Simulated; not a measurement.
# Sc on the Al site in AlH₃: how the atoms around it move

Sc on the Al site in AlH₃, a crystal with space group Fd3̄m: charge state −1, in a supercell of 64 atoms whose total spin moment was set to 1 μB. The atoms were relaxed with PBEsol.

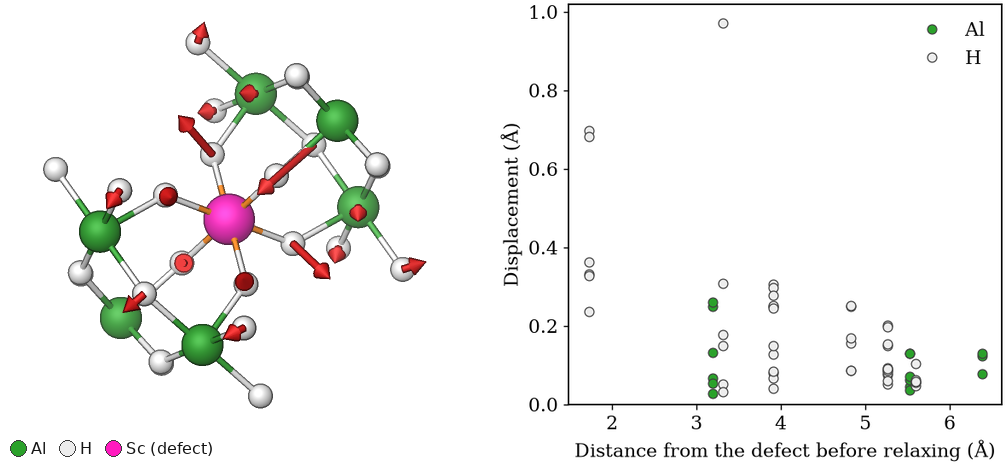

Left: the surroundings of the defect before relaxing, with arrows 2 times as long as the displacements. Right: how far each other atom moves.

The nearest neighbours of the Sc atom are six H. Their distance from it grows from 1.72 to 1.95 Å on average. Most of their motion is sideways. Sc itself leaves the site's centre by 0.12 Å. The largest displacement of another atom is 0.97 Å; beyond 4.5 Å, half the shortest distance between a defect and its periodic image, no atom moves by more than 0.26 Å.

Measured cost: 99 s on 4 threads of Arm Neoverse V1, shared host (relaxation of atoms, PBEsol, spin-polarised, ScAl15H48, 64 atoms, charge -1, k-mesh 1×1×1, cutoff 420 eV).
